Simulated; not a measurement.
System: Sr₂BBrN₂, space group R-3m (No. 166).

Starting cell:
```
CELL_PARAMETERS angstrom
2.03932 1.17740 8.79886
-2.03932 1.17740 8.79886
0.00000 -2.35480 8.79886
ATOMIC_POSITIONS crystal
Sr 0.24842 0.24842 0.24842
Sr 0.75158 0.75158 0.75158
B 0.50000 0.50000 0.50000
Br 0.00000 0.00000 0.00000
N 0.44896 0.44896 0.44896
N 0.55104 0.55104 0.55104
```

Computed with an electronic-structure code: perturbation theory at the zone centre of a relaxed insulator, optical modes (intensities summed over a level), dielectric tensors and Born charges, a negative frequency is imaginary, spin-unpolarised plane waves. Level: PBEsol.

```tsv
setting	value
periodic directions	3
potentials	PAW
wave cutoff	420 eV
k mesh	6×6×6
```

Describe the result: the infrared spectrum of the zone-centre phonons.

The strongest infrared line is at 1728.4 cm⁻¹, followed by 282.4 (53 % of it), 233.5 (14 % of it) and 578.3 (11 % of it).

| frequency (cm⁻¹) | degeneracy | infrared ((debye/Å)²/amu) |
| --- | --- | --- |
| 52.4 | 2 | 0 |
| 78.0 | 2 | 1.31 |
| 122.3 | 1 | 1.78 |
| 150.5 | 1 | 0 |
| 233.5 | 1 | 5.91 |
| 282.4 | 2 | 22.1 |
| 307.7 | 2 | 0 |
| 578.3 | 2 | 4.57 |
| 1037.0 | 1 | 0 |
| 1728.4 | 1 | 41.7 |

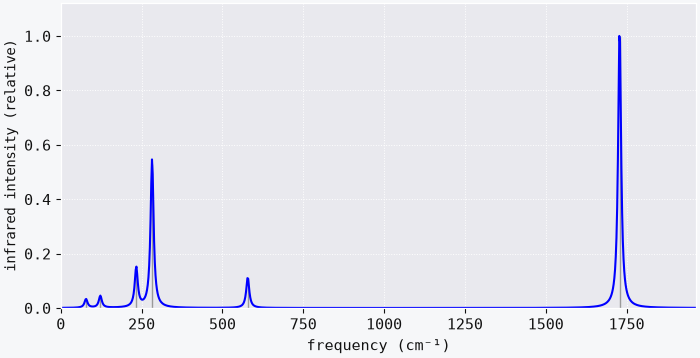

Lines are broadened by Lorentzians of 11 cm⁻¹ full width; the spectrum is scaled to its strongest line. These are zero-field (TO) frequencies; inactive modes don't show.

The PBEsol phonon run behind this took 3.7 min on 4 threads of Arm Neoverse V1, with a peak memory of 1.6 GiB. Command: `dft run input.yaml --threads 4 --pin off --max-ram 5529MiB --backend cpu --events-out ev --progress --plain --runs-dir out`. The host was shared, so the time is rough. The program was a development build.
